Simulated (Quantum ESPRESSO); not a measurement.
# Energy of MnPt₃ against its magnetic moment

MnPt₃ (space group Pm3̄m, No. 221), with a = 3.900 Å. The total spin moment was held at a series of values (the cell holds 4 atoms), calculated in Quantum ESPRESSO with the LDA functional (a plane-wave cutoff of 544 eV and 8 × 8 × 8 k-points). The second plot shows the slope dE/dM, which is the magnetic field needed to hold each moment (1 meV/μB is 17.3 T). Energies count from the state without a moment.

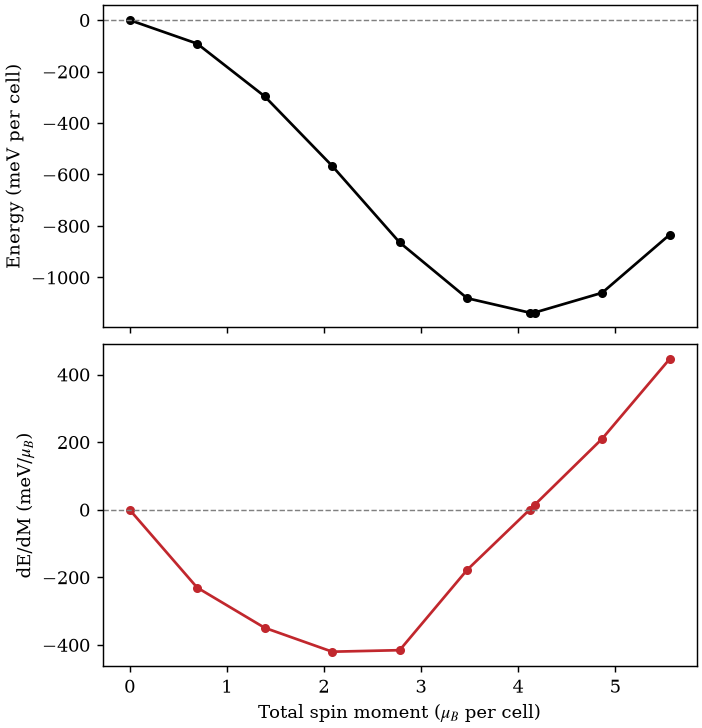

The energy falls as soon as a moment forms, so the state without spin is unstable, as by Stoner's criterion. A run with a free moment settles at 4.12 μB per cell, where the slope vanishes. The lowest point of the curve is 1140 meV below the state without spin. Holding 5.56 μB would take about 7700 T, far more than any laboratory magnet gives. Antiferromagnetic orders need runs of their own, so this doesn't tell whether one of them lies lower.

Wall times in the study that this comes from, which may hold more runs than are used here (Quantum ESPRESSO's pw.x, SCF, LDA, spin-polarised, MnPt3, 4 atoms, k-mesh 8×8×8, cutoff 544.2 eV): 10 runs, 43 to 63 s each, on 2 MPI ranks of Arm Neoverse V2, shared host.

[This study's Quantum ESPRESSO runs used version 7.5.]
